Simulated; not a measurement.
# InPd: reflectivity from infrared to ultraviolet

InPd (space group Pm3̄m, No. 221); a = 3.272 Å. The program computed the response with PBE and spin–orbit coupling, for independent particles, on a mesh of 10 × 10 × 10 k-points. The carriers enter as a Drude term with a damping of 0.03 eV, which is set by hand.

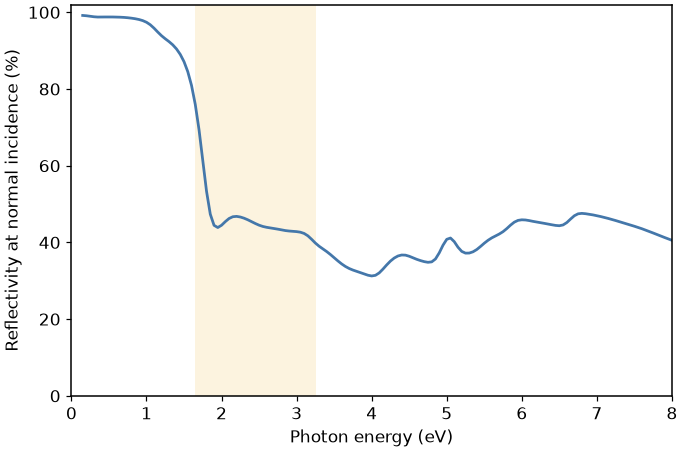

At 0.5 eV the metal reflects 99 % of the light. Within the visible range (shaded) the value runs between 40 and 76 %. Reflectivity falls under one half at 1.9 eV. The carriers alone would have a plasma energy of 7.7 eV; transitions between bands shape the curve as well.

Local fields are left out.

Run time: 66 s on 4 threads of Arm Neoverse V1, shared host (SCF and optical response, PBE, spin-orbit, InPd, 2 atoms, k-mesh 9×9×9, cutoff 420 eV, dense mesh 10×10×10).
